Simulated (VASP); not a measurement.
# AlCo: accuracy against cost in the smearing and SCF threshold, part 3 of 3

Aim: find what the smearing and SCF threshold change for AlCo, and what they cost. The atoms are off their equilibrium sites, so that forces can be compared too. The series runs use PBE. The atoms of the start are displaced at random from the sites of a Pm-3m cell.

VASP 6.6.1; PBE, spin-polarised from a ferromagnetic start (one magnetic atom a cell); plane waves and PAW (Al, Co).

Still holding for the runs below: The k-mesh is coarse for a metal.

So far. Step 11 (Smearing: ISMEAR = 1, SIGMA = 0.5): Against the run before the energy at zero width moves by +1.85 meV an atom and the pressure by -0.11 GPa, after 14 cycles in 33 s. The entropy term T·S comes to 13.26 meV an atom in size. Step 12 (Smearing: ISMEAR = -5): Against the first of the series the energy at zero width moves by +0.14 meV an atom and the pressure by -0.08 GPa, after 15 cycles in 30 s.

## 13. The smearing series as a table

This step: convergence of PBE results with the smearing; plane waves and PAW (VASP 6.6.1).

No new run; the numbers come from the runs before.

One cell and one 7×7×7 mesh. Free energy against width, by row:

| Fermi-Dirac width σ (eV) | free energy less that at the narrowest width (meV/atom) |
| --- | --- |
| 0.01 | 0 |
| 0.05 | -1 |
| 0.1 | -4.63 |
| 0.2 | -25.52 |
| 0.5 | -243.2 |

Differences are taken from the run with ISMEAR = -1, SIGMA = 0.01. Results of the series, by row:

| setting | status | energy less the reference (meV/atom) | pressure (GPa) | largest force difference (meV/Å) | moment (μB) | SCF cycles | wall time (s) |
| --- | --- | --- | --- | --- | --- | --- | --- |
| ISMEAR = -1, SIGMA = 0.01 | converged | 0 | 6.648 | 0 | 0.022 | 14 | 27 |
| ISMEAR = -1, SIGMA = 0.05 | converged | -0.1242 | 6.721 | 0.054 | 7.00e-4 | 13 | 32 |
| ISMEAR = -1, SIGMA = 0.1 | converged | 0.9205 | 6.813 | 0.814 | 1.00e-4 | 14 | 34 |
| ISMEAR = -1, SIGMA = 0.2 | converged | 6.402 | 7.584 | 3.893 | 2.00e-4 | 14 | 28 |
| ISMEAR = -1, SIGMA = 0.5 | converged | 35 | 13.31 | 21.45 | 2.00e-4 | 14 | 33 |
| ISMEAR = 1, SIGMA = 0.01 | converged | 0.03419 | 6.636 | 0.049 | 0.0235 | 14 | 28 |
| ISMEAR = 1, SIGMA = 0.05 | converged | -0.001635 | 6.67 | 0.052 | 0.0222 | 13 | 26 |
| ISMEAR = 1, SIGMA = 0.1 | converged | -0.1486 | 6.654 | 0.057 | 9.00e-4 | 13 | 27 |
| ISMEAR = 1, SIGMA = 0.2 | converged | -0.4911 | 6.603 | 0.018 | 6.00e-4 | 13 | 34 |
| ISMEAR = 1, SIGMA = 0.5 | converged | 1.358 | 6.497 | 0.33 | 2.00e-4 | 14 | 33 |
| ISMEAR = -5 | converged | 0.1376 | 6.568 | 0.085 | 0 | 15 | 30 |

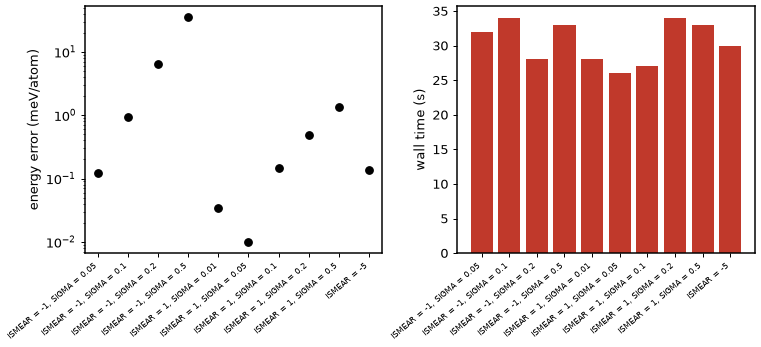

The energy error in size, against the reference run (errors under 0.01 are drawn at 0.01), and the wall time by setting.

## 14. SCF threshold: EDIFF = 0.01

This step: PBE, spin-polarised from a ferromagnetic start (one magnetic atom a cell); plane waves and PAW (Al, Co) (VASP 6.6.1).

EDIFF stops the electronic loop; forces need it tighter than energies do.

Input file INCAR:

```
SYSTEM = AlCo
PREC = Accurate
ENCUT = 400
EDIFF = 0.01
NELM = 100
ISMEAR = -1
SIGMA = 0.05
LREAL = .FALSE.
ALGO = Normal
GGA = PE
NBANDS = 15
ISPIN = 2
MAGMOM = 0 2
LASPH = .TRUE.
LMAXMIX = 4
LORBIT = 11
LWAVE = .FALSE.
LCHARG = .FALSE.
KPAR = 2
ISIF = 2
```

Input file POSCAR:

```
AlCo
1.0
    2.8194032100      0.0000000000      0.0000000000
    0.0000000000      2.8194032100      0.0000000000
    0.0000000000      0.0000000000      2.8194032100
Al Co
1 1
Direct
    0.0188250000     -0.0064950000     -0.0012330000
    0.4910550000      0.4935820000      0.4978660000
```

Input file KPOINTS:

```
Automatic mesh
0
Gamma
7 7 7
0 0 0
```

Potentials, in the order of the species: Al and Co (PBE family, release 64).

The run is started by

```sh
mpirun -np 2 vasp_std
```

What it wrote:

```text
[... set-up lines as in an earlier step ...]
 entering main loop
       N       E                     dE             d eps       ncg     rms          rms(c)
[... 4 cycles as in an earlier step ...]
DAV:   5    -0.131804413450E+02   -0.50945E-03   -0.50941E-03 10517   0.578E-01    0.138E+01
DAV:   6    -0.157572587525E+02   -0.25768E+01   -0.46917E+01 12497   0.816E+01    0.163E+01
DAV:   7    -0.119713179655E+02    0.37859E+01   -0.24964E+01 12469   0.524E+01    0.270E+00
DAV:   8    -0.119678554131E+02    0.34626E-02   -0.21786E-01 12632   0.328E+00    0.132E+00
DAV:   9    -0.119569169555E+02    0.10938E-01   -0.24993E-02  7169   0.140E+00    0.843E-01
DAV:  10    -0.119556680545E+02    0.12489E-02   -0.24173E-03  6294   0.353E-01
   1 F= -.11955668E+02 E0= -.11953796E+02  d E =-.374400E-02  mag=    -0.0025
```

The job ended after 19 s (2 MPI ranks of AMD EPYC 7R43, shared host; peak memory 0.27 GiB).

From OUTCAR (step 14):

```text
   NELECT =      12.0000    total number of electrons

 E-fermi :  10.9529

 spin component 1
 k-point     1 :       0.0000    0.0000    0.0000
  band No.  band energies     occupation
    ...
      2       7.8817      1.00000
      3       7.8911      1.00000
      4      10.1060      1.00000
      5      10.1140      1.00000
      6      10.1140      1.00000
      7      17.1413      0.00000
      8      17.1437      0.00000
      9      17.1440      0.00000
     10      19.8865      0.00000
     11      19.8956      0.00000
    ...

 k-point     2 :       0.1429    0.0000    0.0000
  band No.  band energies     occupation
    ...
      2       7.8292      1.00000
      3       7.9896      1.00000
      4       9.9152      1.00000
      5       9.9153      1.00000
      6      10.1282      1.00000
      7      14.6326      0.00000
      8      17.6794      0.00000
      9      17.6795      0.00000
     10      19.8262      0.00000
     11      22.1190      0.00000
    ...

  Total        0.9668257      1.0224157      1.0223844     -0.0004369      0.0000038      0.0052916
  in kB       69.1173687     73.0914411     73.0892027     -0.0312301      0.0002745      0.3782922
  external PRESSURE =      71.7660042 kB  Pullay stress =       0.0000000 kB

 POSITION                                       TOTAL-FORCE (eV/Angst)
 -----------------------------------------------------------------------------------
      0.05308      2.80109      2.81593        -0.644760      0.001766     -0.021344
      1.38448      1.39161      1.40368         0.644760     -0.001766      0.021344
 -----------------------------------------------------------------------------------
    total drift:                                0.001081      0.000095      0.000079

  FREE ENERGIE OF THE ION-ELECTRON SYSTEM (eV)
  ---------------------------------------------------
  free  energy   TOTEN  =       -11.9556680545 eV

  energy  without entropy=      -11.9519240512  energy(sigma->0) =      -11.95379605

 magnetization (x)
# of ion       s       p       d       tot
------------------------------------------
    1       -0.000   0.000   0.000  -0.000
    2        0.000   0.000  -0.002  -0.001
--------------------------------------------------
tot         -0.000   0.001  -0.002  -0.001

[... 8 parts as in an earlier step ...]

[... 14 further parts left out ...]
```

This step gave:

| Property | Result |
| --- | --- |
| SCF cycles | 10 |
| free energy (TOTEN) | -11.96 eV |
| Fermi energy | 10.95 eV |
| pressure | 7.177 GPa |

The series starts at -5.9769 eV an atom and 7.18 GPa, after 10 cycles in 19 s.

## 15. SCF threshold: EDIFF = 0.001

Changes to INCAR since step 14:

```diff
@@ -3,3 +3,3 @@
 ENCUT = 400
-EDIFF = 0.01
+EDIFF = 0.001
 NELM = 100
```

POSCAR is that of step 14.

KPOINTS is that of step 14.

The run is started by

```sh
mpirun -np 2 vasp_std
```

What it wrote:

```text
[... set-up lines as in an earlier step ...]
 entering main loop
       N       E                     dE             d eps       ncg     rms          rms(c)
[... 4 cycles as in an earlier step ...]
DAV:   5    -0.131805423210E+02   -0.61043E-03   -0.61041E-03 13033   0.578E-01    0.138E+01
DAV:   6    -0.157543093682E+02   -0.25738E+01   -0.46874E+01 12497   0.816E+01    0.163E+01
DAV:   7    -0.119714142410E+02    0.37829E+01   -0.24951E+01 12469   0.524E+01    0.271E+00
DAV:   8    -0.119678486033E+02    0.35656E-02   -0.21777E-01 12640   0.328E+00    0.132E+00
DAV:   9    -0.119570583122E+02    0.10790E-01   -0.26325E-02 14983   0.140E+00    0.844E-01
DAV:  10    -0.119556964560E+02    0.13619E-02   -0.12680E-03  9106   0.313E-01    0.211E-01
DAV:  11    -0.119556404511E+02    0.56005E-04   -0.22693E-04  6476   0.135E-01
   1 F= -.11955640E+02 E0= -.11953766E+02  d E =-.374872E-02  mag=     0.0026
```

The job ended after 22 s (2 MPI ranks; peak memory 0.28 GiB).

OUTCAR, selected parts (step 15):

```text
  Total        0.8126777      0.8678539      0.8678170     -0.0003719      0.0000244      0.0053040
  in kB       58.0974862     62.0419787     62.0393399     -0.0265876      0.0017423      0.3791808
  external PRESSURE =      60.7262682 kB  Pullay stress =       0.0000000 kB

 POSITION                                       TOTAL-FORCE (eV/Angst)
 -----------------------------------------------------------------------------------
      0.05308      2.80109      2.81593        -0.644674      0.001741     -0.021372
      1.38448      1.39161      1.40368         0.644674     -0.001741      0.021372
 -----------------------------------------------------------------------------------
    total drift:                                0.001020      0.000161      0.000146

  FREE ENERGIE OF THE ION-ELECTRON SYSTEM (eV)
  ---------------------------------------------------
  free  energy   TOTEN  =       -11.9556404511 eV

  energy  without entropy=      -11.9518917277  energy(sigma->0) =      -11.95376609

 magnetization (x)
# of ion       s       p       d       tot
------------------------------------------
    1       -0.000   0.000   0.000   0.000
    2        0.000   0.000  -0.002  -0.002
--------------------------------------------------
tot          0.000   0.000  -0.002  -0.001

[... 2 parts as in an earlier step ...]

[... 1 further part left out ...]
[key lines of the parts left out:]
E-fermi :  10.9527
```

Against the run before the energy moves by +0.01 meV an atom and the pressure by -1.10 GPa, after 11 cycles in 22 s.

## 16. SCF threshold: EDIFF = 1E-04

Changes to INCAR since step 15:

```diff
@@ -3,3 +3,3 @@
 ENCUT = 400
-EDIFF = 0.001
+EDIFF = 1E-04
 NELM = 100
```

POSCAR is that of step 15.

KPOINTS is that of step 15.

The run is started by

```sh
mpirun -np 2 vasp_std
```

What it wrote:

```text
[... set-up lines as in an earlier step ...]
 entering main loop
       N       E                     dE             d eps       ncg     rms          rms(c)
[... 10 cycles as in an earlier step ...]
DAV:  11    -0.119556436709E+02    0.66716E-04   -0.10566E-04 10807   0.795E-02
   1 F= -.11955644E+02 E0= -.11953769E+02  d E =-.374923E-02  mag=     0.0036
```

Run time: 23 s. Hardware: 2 MPI ranks; peak memory 0.27 GiB; 41 s of CPU time.

Parts of OUTCAR (step 16):

```text
  Total        0.8558002      0.9106301      0.9106047     -0.0003635      0.0000149      0.0052990
  in kB       61.1802687     65.1000025     65.0981882     -0.0259836      0.0010682      0.3788231
  external PRESSURE =      63.7928198 kB  Pullay stress =       0.0000000 kB

 POSITION                                       TOTAL-FORCE (eV/Angst)
 -----------------------------------------------------------------------------------
      0.05308      2.80109      2.81593        -0.644342      0.001734     -0.021364
      1.38448      1.39161      1.40368         0.644342     -0.001734      0.021364
 -----------------------------------------------------------------------------------
    total drift:                                0.000409      0.000183      0.000133

  FREE ENERGIE OF THE ION-ELECTRON SYSTEM (eV)
  ---------------------------------------------------
  free  energy   TOTEN  =       -11.9556436709 eV

  energy  without entropy=      -11.9518944400  energy(sigma->0) =      -11.95376906

 magnetization (x)
# of ion       s       p       d       tot
------------------------------------------
    1       -0.000   0.000   0.000   0.000
    2        0.000   0.000  -0.002  -0.001
--------------------------------------------------
tot          0.000   0.000  -0.002  -0.001

[... 2 parts as in an earlier step ...]

[... 1 further part left out ...]
[key lines of the parts left out:]
E-fermi :  10.9522
```

Against the run before the energy stays within 0.01 meV an atom; the pressure moves by +0.31 GPa, after 11 cycles in 23 s.

## 17. SCF threshold: EDIFF = 1E-05

Changes to INCAR since step 16:

```diff
@@ -3,3 +3,3 @@
 ENCUT = 400
-EDIFF = 1E-04
+EDIFF = 1E-05
 NELM = 100
```

POSCAR is that of step 16.

KPOINTS is that of step 16.

The run is started by

```sh
mpirun -np 2 vasp_std
```

What it wrote:

```text
[... set-up lines as in an earlier step ...]
 entering main loop
       N       E                     dE             d eps       ncg     rms          rms(c)
[... 11 cycles as in an earlier step ...]
DAV:  12    -0.119556353693E+02    0.89222E-05   -0.27964E-05  9069   0.466E-02
   1 F= -.11955635E+02 E0= -.11953760E+02  d E =-.375026E-02  mag=     0.0025
```

Elapsed: 27 s, on 2 MPI ranks; peak memory 0.27 GiB.

Parts of OUTCAR (step 17):

```text
  Total        0.8614769      0.9154928      0.9154958     -0.0003607      0.0000074      0.0052919
  in kB       61.5860898     65.4476328     65.4478461     -0.0257874      0.0005275      0.3783116
  external PRESSURE =      64.1605229 kB  Pullay stress =       0.0000000 kB

 POSITION                                       TOTAL-FORCE (eV/Angst)
 -----------------------------------------------------------------------------------
      0.05308      2.80109      2.81593        -0.643940      0.001737     -0.021349
      1.38448      1.39161      1.40368         0.643940     -0.001737      0.021349
 -----------------------------------------------------------------------------------
    total drift:                                0.000747      0.000178      0.000144

  FREE ENERGIE OF THE ION-ELECTRON SYSTEM (eV)
  ---------------------------------------------------
  free  energy   TOTEN  =       -11.9556353693 eV

  energy  without entropy=      -11.9518851109  energy(sigma->0) =      -11.95376024

[... 3 parts as in an earlier step ...]

[... 1 further part left out ...]
[key lines of the parts left out:]
E-fermi :  10.9522
```

Against the run before the energy stays within 0.01 meV an atom; the pressure moves by +0.04 GPa, after 12 cycles in 27 s.

## 18. SCF threshold: EDIFF = 1E-06

Changes to INCAR since step 17:

```diff
@@ -3,3 +3,3 @@
 ENCUT = 400
-EDIFF = 1E-05
+EDIFF = 1E-06
 NELM = 100
```

POSCAR is that of step 17.

KPOINTS is that of step 17.

The run is started by

```sh
mpirun -np 2 vasp_std
```

What it wrote:

```text
[... set-up lines as in an earlier step ...]
 entering main loop
       N       E                     dE             d eps       ncg     rms          rms(c)
[... 13 cycles as in an earlier step ...]
   1 F= -.11955635E+02 E0= -.11953760E+02  d E =-.375100E-02  mag=     0.0007
```

Run time: 27 s. Hardware: 2 MPI ranks; peak memory 0.26 GiB; 49 s of CPU time.

OUTCAR, selected parts (step 18):

```text
[... 7 parts as in an earlier step ...]

[... 1 further part left out ...]
[key lines of the parts left out:]
E-fermi :  10.9513
```

Against the run before the energy stays within 0.01 meV an atom; the pressure moves by +0.31 GPa, after 13 cycles in 27 s.

## 19. SCF threshold: EDIFF = 1E-08

Changes to INCAR since step 18:

```diff
@@ -3,3 +3,3 @@
 ENCUT = 400
-EDIFF = 1E-06
+EDIFF = 1E-08
 NELM = 100
```

POSCAR is that of step 18.

KPOINTS is that of step 18.

The run is started by

```sh
mpirun -np 2 vasp_std
```

What it wrote:

```text
[... set-up lines as in an earlier step ...]
 entering main loop
       N       E                     dE             d eps       ncg     rms          rms(c)
[... 12 cycles as in an earlier step ...]
DAV:  13    -0.119556350394E+02    0.51039E-06   -0.44586E-06 14754   0.187E-02    0.128E-02
DAV:  14    -0.119556360641E+02   -0.10247E-05   -0.11730E-06 14938   0.813E-03    0.456E-03
DAV:  15    -0.119556362681E+02   -0.20399E-06   -0.13757E-06 15745   0.835E-03    0.158E-03
DAV:  16    -0.119556362906E+02   -0.22441E-07   -0.97513E-08 12083   0.265E-03    0.703E-04
DAV:  17    -0.119556362951E+02   -0.45377E-08   -0.27993E-09  7694   0.471E-04
   1 F= -.11955636E+02 E0= -.11953761E+02  d E =-.375090E-02  mag=    -0.0000
```

The job ended after 33 s (2 MPI ranks; peak memory 0.27 GiB).

OUTCAR, selected parts (step 19):

```text
  Total        0.8867681      0.9404848      0.9405111     -0.0003584      0.0000010      0.0052850
  in kB       63.3941334     67.2342832     67.2361685     -0.0256202      0.0000686      0.3778186
  external PRESSURE =      65.9548617 kB  Pullay stress =       0.0000000 kB

 POSITION                                       TOTAL-FORCE (eV/Angst)
 -----------------------------------------------------------------------------------
      0.05308      2.80109      2.81593        -0.643432      0.001738     -0.021330
      1.38448      1.39161      1.40368         0.643432     -0.001738      0.021330
 -----------------------------------------------------------------------------------
    total drift:                                0.000223      0.000176      0.000123

  FREE ENERGIE OF THE ION-ELECTRON SYSTEM (eV)
  ---------------------------------------------------
  free  energy   TOTEN  =       -11.9556362951 eV

  energy  without entropy=      -11.9518853938  energy(sigma->0) =      -11.95376084

 magnetization (x)
# of ion       s       p       d       tot
------------------------------------------
    1        0.000   0.000   0.000   0.000
    2        0.000   0.000  -0.000  -0.000
--------------------------------------------------
tot          0.000   0.000  -0.000  -0.000

[... 2 parts as in an earlier step ...]

[... 1 further part left out ...]
[key lines of the parts left out:]
E-fermi :  10.9517
```

Against the run before the energy stays within 0.01 meV an atom; the pressure moves by -0.13 GPa, after 17 cycles in 33 s.

## 20. The SCF threshold series as a table

This step: convergence of PBE results with the threshold; plane waves and PAW (VASP 6.6.1).

This step runs nothing: it gathers the runs above.

Differences are taken from the run with EDIFF = 1E-08. Results of the series, by row:

```
      setting     status  energy less the reference (meV/atom)  pressure (GPa)  largest force difference (meV/Å)  moment (μB)  SCF cycles  wall time (s)
 EDIFF = 0.01  converged                               -0.0176           7.177                             1.328      -0.0025          10           18.8
EDIFF = 0.001  converged                             -0.002625           6.073                             1.242       0.0026          11             22
EDIFF = 1E-04  converged                              -0.00411           6.379                              0.91       0.0036          11             23
EDIFF = 1E-05  converged                               3.00e-4           6.416                             0.508       0.0025          12             27
EDIFF = 1E-06  converged                               6.60e-4           6.721                             0.198      7.00e-4          13             27
EDIFF = 1E-08  converged                                     0           6.595                                 0            0          17             33
```

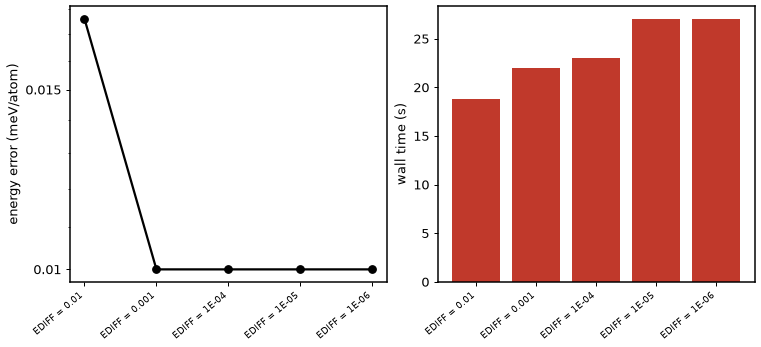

The energy error in size, against the reference run (errors under 0.01 are drawn at 0.01), and the wall time by setting.

## 21. Outcome

```yaml
spread_of_the_pressure_over_the_smearing: 6.81 GPa
spread_of_the_energy_over_the_smearing: 35.5 meV/atom
scf_threshold_from_which_the_energy_stays_within_10_mev_atom_of_the_reference: EDIFF = 0.01
scf_threshold_from_which_the_energy_stays_within_1_mev_atom_of_the_reference: EDIFF = 0.01
scf_threshold_from_which_the_pressure_stays_within_0p2_gpa_of_the_reference: EDIFF = 1E-05
spread_of_the_pressure_over_the_scf_threshold: 1.10 GPa
spread_of_the_energy_over_the_scf_threshold: 0.0183 meV/atom
```

In words: The usual rule keeps the entropy term T·S under 1 meV an atom, which holds up to a width of 0.01 eV for Fermi-Dirac and 0.1 eV for first-order Methfessel-Paxton. That rule is made for Methfessel-Paxton; with the other schemes the zero-width estimate is the energy to use. Farthest in energy from the narrowest smearing lies ISMEAR = -1, SIGMA = 0.5 (+35.0 meV an atom, +6.66 GPa, 21.5 meV/Å in forces). On a fixed mesh a narrow width is not the exact answer for a metal: it samples the Fermi surface more noisily. From EDIFF = 0.01 on, the energy stays within 1 meV an atom of the reference, at 57 % of its time. The pressure holds within 0.2 GPa from EDIFF = 1E-05 on. The loosest stop saves 7 of 17 cycles and costs -0.0 meV an atom, +0.58 GPa, 1.3 meV/Å in forces.

[Lines on the potential files, build, host, timing and source positions are cut from VASP's logs without a mark.]

[Logs are printed without paths, hosts, clocks, repeated set-up lines and the standing remarks that a program may print on its own settings, such as how far it seeks lower states.]

[Hosts, paths, dates, database ids (printed as entryN), source tags and the programs' standing remarks are cut or masked in the printed files.]

[A measured line is paired with the nearest computed mode of its activity, which favours agreement.]

[In band tables of VASP the shares of atoms and orbitals are scaled to a sum of 1 inside the atoms' spheres.]
